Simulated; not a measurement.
# CHP2 (quartet): wB97M-V, B2PLYP, PBE-QIDH, RPA-PBE over vertical spin and charge gaps and displaced geometries, cc-pVDZ

How well do these functionals follow the top wave-function level for CHP2 (quartet) over vertical spin and charge gaps and displaced geometries?

Method: cc-pVDZ, all electrons in the functionals, frozen cores in the correlation of double hybrids and RPA; program: unnamed code, Gaussian basis.

To be run: wB97M-V, B2PLYP, PBE-QIDH, RPA-PBE, at charge 0, quartet; charge 0, doublet; charge 0, sextet; charge 1, triplet; charge 1, quintet; displaced geometry v1; displaced geometry v2 (not every functional at every point).

24 further runs of the same task are left out: 2 for a known fault of the program, 12 that didn't finish, 10 set aside as unsound or not needed.

## 1. The geometry

The geometry is a PBE0/def2-TZVP stationary point (not a proven minimum).

4 atoms, charge 0, spin multiplicity 4.

Atoms are counted from 1 here; the program's logs count them from 0.

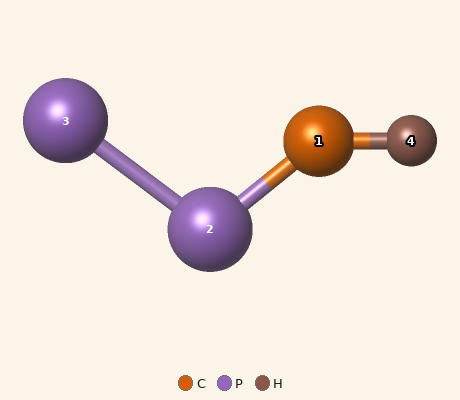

The structure; carbon orange, phosphorus purple, hydrogen brown; atoms are numbered from 1 in the order of the file.

Geometry (Å):

```xyz
4

C     0.0000   -0.7624    1.5963
P     0.0000    0.5651    0.6280
P     0.0000   -0.2355   -1.3330
H     0.0000   -1.0453    2.6397
```

No dispersion term is added; wB97M-V holds VV10 nonlocal correlation.

The geometry shown and the zero of energy belong to the point charge 0, quartet. The yardstick, RCCSDT(Q), and other wave-function levels (R restricted, U unrestricted, valence and pair active spaces) come from earlier runs.

## 2. wB97M-V, charge 0, quartet

File in.yaml:

```yaml
crystal:
  periodic: [false, false, false]
  atoms:
    - {symbol: C, position_ang: [0.000000, -0.762388, 1.596329]}
    - {symbol: P, position_ang: [0.000000, 0.565097, 0.628045]}
    - {symbol: P, position_ang: [0.000000, -0.235451, -1.332953]}
    - {symbol: H, position_ang: [0.000000, -1.045256, 2.639669]}
basis:
  gaussian: {orbitals: cc-pVDZ}
magnetization: {spin_polarized: true, initial_magnetization: 3}
hamiltonian: {xc: {name: wB97M-V}}
output: {orbitals: {seedname: orbitals}}
```

On the command line:

```
$ dft run in.yaml --threads 1 --pin off --events-out ev --progress --plain --max-ram 2393MiB
```

The program printed, cut to the lines that bear on the results:

```text
Functional definition: wB97M-V
  name "wB97M-V"
  cite "Mardirossian & Head-Gordon, J. Chem. Phys. 144, 214110 (2016) doi:10.1063/1.4952647"
  cite "Becke, J. Chem. Phys. 107, 8554 (1997) doi:10.1063/1.475007"
  cite "Vydrov & Van Voorhis, J. Chem. Phys. 133, 244103 (2010) doi:10.1063/1.3521275"
  # Of w^i u^j: cxij and so on, Table III.
[...]
  gx(w, u) = 1 - cx + cx01*u + cx10*w
  gss(w, u) = css00 + css04*u^4 + css10*w + css20*w^2 + css43*w^4*u^3
  gos(w, u) = cos00 + cos10*w + (cos20 + cos21*u)*w^2 + (cos60 + cos61*u)*w^6
[...]
      + integral(e_c_pw_mod_opposite_spin*gos(b97_w_opposite, b97_u_opposite)) + vv10(b, c)
561 factors; integrals over basis functions are off by at most 9.6e-4 eV
162 factors; integrals over basis functions are off by at most 9.5e-6 eV
[...]
mean field -19624.94056997 eV, -721.2032636840 hartree, gradient 5.7e-5 eV, S^2 3.828104; 0 other end points of the search recorded, 0 dependent functions left out
reference -19624.94060027 eV, -721.2032647975 hartree; 20, 17 occupied and 35, 38 virtual orbitals, 561 factors
Total energy: -19624.94060027 eV, -721.2032647975 hartree
```

It took 12 s on 1 thread of Arm Neoverse V1, shared host.

From the report: ⟨S²⟩ of the determinant 3.828 (pure quartet: 3.75).

## 3. wB97M-V, charge 0, doublet

in.yaml, as its differences from that of step 2:

```diff
@@ -9,3 +9,3 @@
   gaussian: {orbitals: cc-pVDZ}
-magnetization: {spin_polarized: true, initial_magnetization: 3}
+magnetization: {spin_polarized: true, initial_magnetization: 1}
 hamiltonian: {xc: {name: wB97M-V}}
```

Launched as before.

The program printed, cut to the lines that bear on the results:

```text
Functional definition: wB97M-V
  name "wB97M-V"
  cite "Mardirossian & Head-Gordon, J. Chem. Phys. 144, 214110 (2016) doi:10.1063/1.4952647"
  cite "Becke, J. Chem. Phys. 107, 8554 (1997) doi:10.1063/1.475007"
  cite "Vydrov & Van Voorhis, J. Chem. Phys. 133, 244103 (2010) doi:10.1063/1.3521275"
  # Of w^i u^j: cxij and so on, Table III.
[...]
  gx(w, u) = 1 - cx + cx01*u + cx10*w
  gss(w, u) = css00 + css04*u^4 + css10*w + css20*w^2 + css43*w^4*u^3
  gos(w, u) = cos00 + cos10*w + (cos20 + cos21*u)*w^2 + (cos60 + cos61*u)*w^6
[...]
      + integral(e_c_pw_mod_opposite_spin*gos(b97_w_opposite, b97_u_opposite)) + vv10(b, c)
561 factors; integrals over basis functions are off by at most 9.6e-4 eV
162 factors; integrals over basis functions are off by at most 9.5e-6 eV
[...]
mean field -19624.59831087 eV, -721.1906858941 hartree, gradient 1.5e-5 eV, S^2 1.764347; 10 other end points of the search recorded, 0 dependent functions left out
reference -19624.59834122 eV, -721.1906870092 hartree; 19, 18 occupied and 36, 37 virtual orbitals, 561 factors
Total energy: -19624.59834122 eV, -721.1906870092 hartree
```

It took 63 s on 1 thread of Arm Neoverse V1, shared host.

From the report: ⟨S²⟩ of the determinant 1.764 (pure doublet: 0.75). The determinant is far from a pure spin state, so its energy mixes those of several spin states (harmless only where they are near-degenerate, as at dissociation).

From charge 0, quartet: +33.0 kJ/mol.

## 4. wB97M-V, charge 0, sextet

in.yaml, as its differences from that of step 3:

```diff
@@ -9,4 +9,4 @@
   gaussian: {orbitals: cc-pVDZ}
-magnetization: {spin_polarized: true, initial_magnetization: 1}
+magnetization: {spin_polarized: true, initial_magnetization: 5}
 hamiltonian: {xc: {name: wB97M-V}}
-output: {orbitals: {seedname: orbitals}}
+output: {forces: true, orbitals: {seedname: orbitals}}
```

Same command.

The program printed, cut to the lines that bear on the results:

```text
Functional definition: wB97M-V
  name "wB97M-V"
  cite "Mardirossian & Head-Gordon, J. Chem. Phys. 144, 214110 (2016) doi:10.1063/1.4952647"
  cite "Becke, J. Chem. Phys. 107, 8554 (1997) doi:10.1063/1.475007"
  cite "Vydrov & Van Voorhis, J. Chem. Phys. 133, 244103 (2010) doi:10.1063/1.3521275"
  # Of w^i u^j: cxij and so on, Table III.
[...]
  gx(w, u) = 1 - cx + cx01*u + cx10*w
  gss(w, u) = css00 + css04*u^4 + css10*w + css20*w^2 + css43*w^4*u^3
  gos(w, u) = cos00 + cos10*w + (cos20 + cos21*u)*w^2 + (cos60 + cos61*u)*w^6
[...]
      + integral(e_c_pw_mod_opposite_spin*gos(b97_w_opposite, b97_u_opposite)) + vv10(b, c)
561 factors; integrals over basis functions are off by at most 9.6e-4 eV
162 factors; integrals over basis functions are off by at most 9.5e-6 eV
[...]
mean field -19621.27756272 eV, -721.0686506504 hartree, gradient 3.8e-5 eV, S^2 8.761866; 1 other end points of the search recorded, 0 dependent functions left out
[...]
reference -19621.27759265 eV, -721.0686517504 hartree; 21, 16 occupied and 34, 39 virtual orbitals, 561 factors
Total energy: -19621.27759265 eV, -721.0686517504 hartree
Atom 0 at     0.000000    -0.762388     1.596329 Å, force    -0.000000    -4.666319     3.255073 eV/Å
Atom 1 at     0.000000     0.565097     0.628045 Å, force     0.000000     5.803239    -1.066123 eV/Å
Atom 2 at     0.000000    -0.235451    -1.332953 Å, force    -0.000000    -1.021082    -2.411615 eV/Å
Atom 3 at     0.000000    -1.045256     2.639669 Å, force    -0.000000    -0.115838     0.222664 eV/Å
Dipole moment:    -0.000000    -0.028579     0.155620 e Å
```

Wall time 15 s (1 thread of Arm Neoverse V1, shared host).

From the report: ⟨S²⟩ of the determinant 8.762 (pure sextet: 8.75).

From charge 0, quartet: +353.4 kJ/mol.

## 5. wB97M-V, charge 1, triplet

in.yaml, as its differences from that of step 4:

```diff
@@ -9,4 +9,5 @@
   gaussian: {orbitals: cc-pVDZ}
-magnetization: {spin_polarized: true, initial_magnetization: 5}
+total_charge: 1
+magnetization: {spin_polarized: true, initial_magnetization: 2}
 hamiltonian: {xc: {name: wB97M-V}}
-output: {forces: true, orbitals: {seedname: orbitals}}
+output: {orbitals: {seedname: orbitals}}
```

The command is unchanged.

The program printed, cut to the lines that bear on the results:

```text
Functional definition: wB97M-V
  name "wB97M-V"
  cite "Mardirossian & Head-Gordon, J. Chem. Phys. 144, 214110 (2016) doi:10.1063/1.4952647"
  cite "Becke, J. Chem. Phys. 107, 8554 (1997) doi:10.1063/1.475007"
  cite "Vydrov & Van Voorhis, J. Chem. Phys. 133, 244103 (2010) doi:10.1063/1.3521275"
  # Of w^i u^j: cxij and so on, Table III.
[...]
  gx(w, u) = 1 - cx + cx01*u + cx10*w
  gss(w, u) = css00 + css04*u^4 + css10*w + css20*w^2 + css43*w^4*u^3
  gos(w, u) = cos00 + cos10*w + (cos20 + cos21*u)*w^2 + (cos60 + cos61*u)*w^6
[...]
      + integral(e_c_pw_mod_opposite_spin*gos(b97_w_opposite, b97_u_opposite)) + vv10(b, c)
561 factors; integrals over basis functions are off by at most 9.6e-4 eV
162 factors; integrals over basis functions are off by at most 9.5e-6 eV
[...]
mean field -19616.39772161 eV, -720.8893197971 hartree, gradient 1.5e-5 eV, S^2 2.064025; 3 other end points of the search recorded, 0 dependent functions left out
reference -19616.39775208 eV, -720.8893209169 hartree; 19, 17 occupied and 36, 38 virtual orbitals, 561 factors
Total energy: -19616.39775208 eV, -720.8893209169 hartree
```

It took 20 s on 1 thread of Arm Neoverse V1, shared host.

From the report: ⟨S²⟩ of the determinant 2.064 (pure triplet: 2.00).

From charge 0, quartet: +824.3 kJ/mol.

## 6. wB97M-V, charge 1, quintet

in.yaml, as its differences from that of step 5:

```diff
@@ -10,3 +10,3 @@
 total_charge: 1
-magnetization: {spin_polarized: true, initial_magnetization: 2}
+magnetization: {spin_polarized: true, initial_magnetization: 4}
 hamiltonian: {xc: {name: wB97M-V}}
```

Launched as before.

The program printed, cut to the lines that bear on the results:

```text
Functional definition: wB97M-V
  name "wB97M-V"
  cite "Mardirossian & Head-Gordon, J. Chem. Phys. 144, 214110 (2016) doi:10.1063/1.4952647"
  cite "Becke, J. Chem. Phys. 107, 8554 (1997) doi:10.1063/1.475007"
  cite "Vydrov & Van Voorhis, J. Chem. Phys. 133, 244103 (2010) doi:10.1063/1.3521275"
  # Of w^i u^j: cxij and so on, Table III.
[...]
  gx(w, u) = 1 - cx + cx01*u + cx10*w
  gss(w, u) = css00 + css04*u^4 + css10*w + css20*w^2 + css43*w^4*u^3
  gos(w, u) = cos00 + cos10*w + (cos20 + cos21*u)*w^2 + (cos60 + cos61*u)*w^6
[...]
      + integral(e_c_pw_mod_opposite_spin*gos(b97_w_opposite, b97_u_opposite)) + vv10(b, c)
561 factors; integrals over basis functions are off by at most 9.6e-4 eV
162 factors; integrals over basis functions are off by at most 9.5e-6 eV
[...]
mean field -19614.74807519 eV, -720.8286964094 hartree, gradient 3.2e-6 eV, S^2 6.009788; 2 other end points of the search recorded, 0 dependent functions left out
reference -19614.74810540 eV, -720.8286975196 hartree; 20, 16 occupied and 35, 39 virtual orbitals, 561 factors
Total energy: -19614.74810540 eV, -720.8286975196 hartree
```

It took 33 s on 1 thread of Arm Neoverse V1, shared host.

From the report: ⟨S²⟩ of the determinant 6.010 (pure quintet: 6.00).

From charge 0, quartet: +983.4 kJ/mol.

## 7. wB97M-V, displaced geometry v1

File in.yaml:

```yaml
crystal:
  periodic: [false, false, false]
  atoms:
    - {symbol: C, position_ang: [-0.018381, -0.773290, 1.623474]}
    - {symbol: P, position_ang: [-0.019214, 0.538053, 0.644037]}
    - {symbol: P, position_ang: [0.028750, -0.203185, -1.359574]}
    - {symbol: H, position_ang: [-0.074027, -1.075805, 2.642850]}
basis:
  gaussian: {orbitals: cc-pVDZ}
magnetization: {spin_polarized: true, initial_magnetization: 3}
hamiltonian: {xc: {name: wB97M-V}}
output: {orbitals: {seedname: orbitals}}
```

Same command.

The program printed, cut to the lines that bear on the results:

```text
Functional definition: wB97M-V
  name "wB97M-V"
  cite "Mardirossian & Head-Gordon, J. Chem. Phys. 144, 214110 (2016) doi:10.1063/1.4952647"
  cite "Becke, J. Chem. Phys. 107, 8554 (1997) doi:10.1063/1.475007"
  cite "Vydrov & Van Voorhis, J. Chem. Phys. 133, 244103 (2010) doi:10.1063/1.3521275"
  # Of w^i u^j: cxij and so on, Table III.
[...]
  gx(w, u) = 1 - cx + cx01*u + cx10*w
  gss(w, u) = css00 + css04*u^4 + css10*w + css20*w^2 + css43*w^4*u^3
  gos(w, u) = cos00 + cos10*w + (cos20 + cos21*u)*w^2 + (cos60 + cos61*u)*w^6
[...]
      + integral(e_c_pw_mod_opposite_spin*gos(b97_w_opposite, b97_u_opposite)) + vv10(b, c)
561 factors; integrals over basis functions are off by at most 1.0e-3 eV
162 factors; integrals over basis functions are off by at most 9.1e-6 eV
[...]
mean field -19624.92541234 eV, -721.2027066511 hartree, gradient 6.7e-5 eV, S^2 3.827376; 0 other end points of the search recorded, 0 dependent functions left out
reference -19624.92544264 eV, -721.2027077646 hartree; 20, 17 occupied and 35, 38 virtual orbitals, 561 factors
Total energy: -19624.92544264 eV, -721.2027077646 hartree
```

Wall time 12 s (1 thread of Arm Neoverse V1, shared host).

From the report: ⟨S²⟩ of the determinant 3.827 (pure quartet: 3.75).

From charge 0, quartet: +1.5 kJ/mol.

## 8. wB97M-V, displaced geometry v2

File in.yaml:

```yaml
crystal:
  periodic: [false, false, false]
  atoms:
    - {symbol: C, position_ang: [0.104654, -0.754845, 1.589838]}
    - {symbol: P, position_ang: [-0.060220, 0.581014, 0.633147]}
    - {symbol: P, position_ang: [0.016400, -0.251958, -1.336031]}
    - {symbol: H, position_ang: [0.099509, -1.117032, 2.654805]}
basis:
  gaussian: {orbitals: cc-pVDZ}
magnetization: {spin_polarized: true, initial_magnetization: 3}
hamiltonian: {xc: {name: wB97M-V}}
output: {orbitals: {seedname: orbitals}}
```

Same command.

The program printed, cut to the lines that bear on the results:

```text
Functional definition: wB97M-V
  name "wB97M-V"
  cite "Mardirossian & Head-Gordon, J. Chem. Phys. 144, 214110 (2016) doi:10.1063/1.4952647"
  cite "Becke, J. Chem. Phys. 107, 8554 (1997) doi:10.1063/1.475007"
  cite "Vydrov & Van Voorhis, J. Chem. Phys. 133, 244103 (2010) doi:10.1063/1.3521275"
  # Of w^i u^j: cxij and so on, Table III.
[...]
  gx(w, u) = 1 - cx + cx01*u + cx10*w
  gss(w, u) = css00 + css04*u^4 + css10*w + css20*w^2 + css43*w^4*u^3
  gos(w, u) = cos00 + cos10*w + (cos20 + cos21*u)*w^2 + (cos60 + cos61*u)*w^6
[...]
      + integral(e_c_pw_mod_opposite_spin*gos(b97_w_opposite, b97_u_opposite)) + vv10(b, c)
561 factors; integrals over basis functions are off by at most 9.7e-4 eV
162 factors; integrals over basis functions are off by at most 9.1e-6 eV
[...]
mean field -19624.92902133 eV, -721.2028392793 hartree, gradient 5.4e-5 eV, S^2 3.830881; 0 other end points of the search recorded, 0 dependent functions left out
reference -19624.92905186 eV, -721.2028404012 hartree; 20, 17 occupied and 35, 38 virtual orbitals, 561 factors
Total energy: -19624.92905186 eV, -721.2028404012 hartree
```

Wall time 12 s (1 thread of Arm Neoverse V1, shared host).

From the report: ⟨S²⟩ of the determinant 3.831 (pure quartet: 3.75).

From charge 0, quartet: +1.1 kJ/mol.

## 9. B2PLYP, charge 0, quartet

File in.yaml:

```yaml
crystal:
  periodic: [false, false, false]
  atoms:
    - {symbol: C, position_ang: [0.000000, -0.762388, 1.596329]}
    - {symbol: P, position_ang: [0.000000, 0.565097, 0.628045]}
    - {symbol: P, position_ang: [0.000000, -0.235451, -1.332953]}
    - {symbol: H, position_ang: [0.000000, -1.045256, 2.639669]}
basis:
  gaussian: {orbitals: cc-pVDZ}
magnetization: {spin_polarized: true, initial_magnetization: 3}
hamiltonian: {xc: {name: B2PLYP}}
correlation: {electrons: outside_noble_gas}
```

The command is unchanged.

The program printed, cut to the lines that bear on the results:

```text
Functional definition: B2PLYP
  name "B2PLYP"
  cite "Grimme, J. Chem. Phys. 124, 034108 (2006) doi:10.1063/1.2148954"
  cite "Becke, Phys. Rev. A 38, 3098 (1988) doi:10.1103/PhysRevA.38.3098"
  cite "Lee, Yang & Parr, Phys. Rev. B 37, 785 (1988) doi:10.1103/PhysRevB.37.785"
[...]
561 factors; integrals over basis functions are off by at most 9.6e-4 eV
[...]
mean field -19615.53982131 eV, -720.8577925429 hartree, gradient 7.1e-6 eV, S^2 3.920603; 0 other end points of the search recorded, 0 dependent functions left out
11 core orbitals not correlated: weight in the atoms' cores, before any rotation towards them, 1.000 or more for the frozen orbitals, at most 0.000 for the correlated occupied ones
reference -19615.53996085 eV, -720.8577976708 hartree; 9, 6 occupied and 35, 38 virtual orbitals, 561 factors
second order -10.06393617 eV of doubles, -0.00000000 eV of singles
Total energy: -19618.25722362 eV, -720.9576552356 hartree
```

Wall time 2.8 s (1 thread of Arm Neoverse V1, shared host).

From the report: ⟨S²⟩ of the determinant 3.921 (pure quartet: 3.75).

## 10. B2PLYP, charge 0, doublet

in.yaml, as its differences from that of step 9:

```diff
@@ -9,3 +9,3 @@
   gaussian: {orbitals: cc-pVDZ}
-magnetization: {spin_polarized: true, initial_magnetization: 3}
+magnetization: {spin_polarized: true, initial_magnetization: 1}
 hamiltonian: {xc: {name: B2PLYP}}
```

The command is unchanged.

The program printed, cut to the lines that bear on the results:

```text
Functional definition: B2PLYP
  name "B2PLYP"
  cite "Grimme, J. Chem. Phys. 124, 034108 (2006) doi:10.1063/1.2148954"
  cite "Becke, Phys. Rev. A 38, 3098 (1988) doi:10.1103/PhysRevA.38.3098"
  cite "Lee, Yang & Parr, Phys. Rev. B 37, 785 (1988) doi:10.1103/PhysRevB.37.785"
[...]
561 factors; integrals over basis functions are off by at most 9.6e-4 eV
[...]
mean field -19615.19011328 eV, -720.8449410097 hartree, gradient 5.5e-6 eV, S^2 1.827497; 13 other end points of the search recorded, 0 dependent functions left out
11 core orbitals not correlated: weight in the atoms' cores, before any rotation towards them, 1.000 or more for the frozen orbitals, at most 0.000 for the correlated occupied ones
reference -19615.19025305 eV, -720.8449461460 hartree; 8, 7 occupied and 36, 37 virtual orbitals, 561 factors
second order -10.39851829 eV of doubles, -0.00000000 eV of singles
Total energy: -19617.99785298 eV, -720.9481235406 hartree
```

Wall time 22 s (1 thread of Arm Neoverse V1, shared host).

From the report: ⟨S²⟩ of the determinant 1.827 (pure doublet: 0.75). The determinant is far from a pure spin state, so its energy mixes those of several spin states (harmless only where they are near-degenerate, as at dissociation).

From charge 0, quartet: +25.0 kJ/mol.

## 11. B2PLYP, charge 0, sextet

in.yaml, as its differences from that of step 10:

```diff
@@ -9,3 +9,3 @@
   gaussian: {orbitals: cc-pVDZ}
-magnetization: {spin_polarized: true, initial_magnetization: 1}
+magnetization: {spin_polarized: true, initial_magnetization: 5}
 hamiltonian: {xc: {name: B2PLYP}}
```

The command is unchanged.

The program printed, cut to the lines that bear on the results:

```text
Functional definition: B2PLYP
  name "B2PLYP"
  cite "Grimme, J. Chem. Phys. 124, 034108 (2006) doi:10.1063/1.2148954"
  cite "Becke, Phys. Rev. A 38, 3098 (1988) doi:10.1103/PhysRevA.38.3098"
  cite "Lee, Yang & Parr, Phys. Rev. B 37, 785 (1988) doi:10.1103/PhysRevB.37.785"
[...]
561 factors; integrals over basis functions are off by at most 9.6e-4 eV
[...]
mean field -19612.35529781 eV, -720.7407634628 hartree, gradient 8.5e-6 eV, S^2 8.779161; 2 other end points of the search recorded, 0 dependent functions left out
11 core orbitals not correlated: weight in the atoms' cores, before any rotation towards them, 1.000 or more for the frozen orbitals, at most 0.000 for the correlated occupied ones
reference -19612.35543803 eV, -720.7407686157 hartree; 10, 5 occupied and 34, 39 virtual orbitals, 561 factors
second order -8.57870536 eV of doubles, -0.00000000 eV of singles
Total energy: -19614.67168848 eV, -720.8258892496 hartree
```

Wall time 3.2 s (1 thread of Arm Neoverse V1, shared host).

From the report: ⟨S²⟩ of the determinant 8.779 (pure sextet: 8.75).

From charge 0, quartet: +346.0 kJ/mol.

## 12. B2PLYP, charge 1, triplet

in.yaml, as its differences from that of step 11:

```diff
@@ -9,3 +9,4 @@
   gaussian: {orbitals: cc-pVDZ}
-magnetization: {spin_polarized: true, initial_magnetization: 5}
+total_charge: 1
+magnetization: {spin_polarized: true, initial_magnetization: 2}
 hamiltonian: {xc: {name: B2PLYP}}
```

The command is unchanged.

The program printed, cut to the lines that bear on the results:

```text
Functional definition: B2PLYP
  name "B2PLYP"
  cite "Grimme, J. Chem. Phys. 124, 034108 (2006) doi:10.1063/1.2148954"
  cite "Becke, Phys. Rev. A 38, 3098 (1988) doi:10.1103/PhysRevA.38.3098"
  cite "Lee, Yang & Parr, Phys. Rev. B 37, 785 (1988) doi:10.1103/PhysRevB.37.785"
[...]
561 factors; integrals over basis functions are off by at most 9.6e-4 eV
[...]
mean field -19607.03049692 eV, -720.5450806392 hartree, gradient 2.8e-6 eV, S^2 2.495773; 7 other end points of the search recorded, 0 dependent functions left out
11 core orbitals not correlated: weight in the atoms' cores, before any rotation towards them, 1.000 or more for the frozen orbitals, at most 0.000 for the correlated occupied ones
reference -19607.03062234 eV, -720.5450852484 hartree; 8, 6 occupied and 36, 38 virtual orbitals, 561 factors
second order -10.04056662 eV of doubles, -0.00000000 eV of singles
Total energy: -19609.74157533 eV, -720.6447109331 hartree
```

It took 15 s on 1 thread of Arm Neoverse V1, shared host.

From the report: ⟨S²⟩ of the determinant 2.496 (pure triplet: 2.00).

From charge 0, quartet: +821.6 kJ/mol.

## 13. B2PLYP, charge 1, quintet

in.yaml, as its differences from that of step 12:

```diff
@@ -10,3 +10,3 @@
 total_charge: 1
-magnetization: {spin_polarized: true, initial_magnetization: 2}
+magnetization: {spin_polarized: true, initial_magnetization: 4}
 hamiltonian: {xc: {name: B2PLYP}}
```

The command is unchanged.

The program printed, cut to the lines that bear on the results:

```text
Functional definition: B2PLYP
  name "B2PLYP"
  cite "Grimme, J. Chem. Phys. 124, 034108 (2006) doi:10.1063/1.2148954"
  cite "Becke, Phys. Rev. A 38, 3098 (1988) doi:10.1103/PhysRevA.38.3098"
  cite "Lee, Yang & Parr, Phys. Rev. B 37, 785 (1988) doi:10.1103/PhysRevB.37.785"
[...]
561 factors; integrals over basis functions are off by at most 9.6e-4 eV
[...]
mean field -19605.67239911 eV, -720.4951714653 hartree, gradient 1.8e-6 eV, S^2 6.020532; 7 other end points of the search recorded, 0 dependent functions left out
11 core orbitals not correlated: weight in the atoms' cores, before any rotation towards them, 1.000 or more for the frozen orbitals, at most 0.000 for the correlated occupied ones
reference -19605.67252530 eV, -720.4951761028 hartree; 9, 5 occupied and 35, 39 virtual orbitals, 561 factors
second order -8.79620888 eV of doubles, -0.00000000 eV of singles
Total energy: -19608.04750170 eV, -720.5824548755 hartree
```

Run time: 12 s. Hardware: 1 thread of Arm Neoverse V1, shared host.

From the report: ⟨S²⟩ of the determinant 6.021 (pure quintet: 6.00).

From charge 0, quartet: +985.1 kJ/mol.

(Continued in part 2 of 2.)
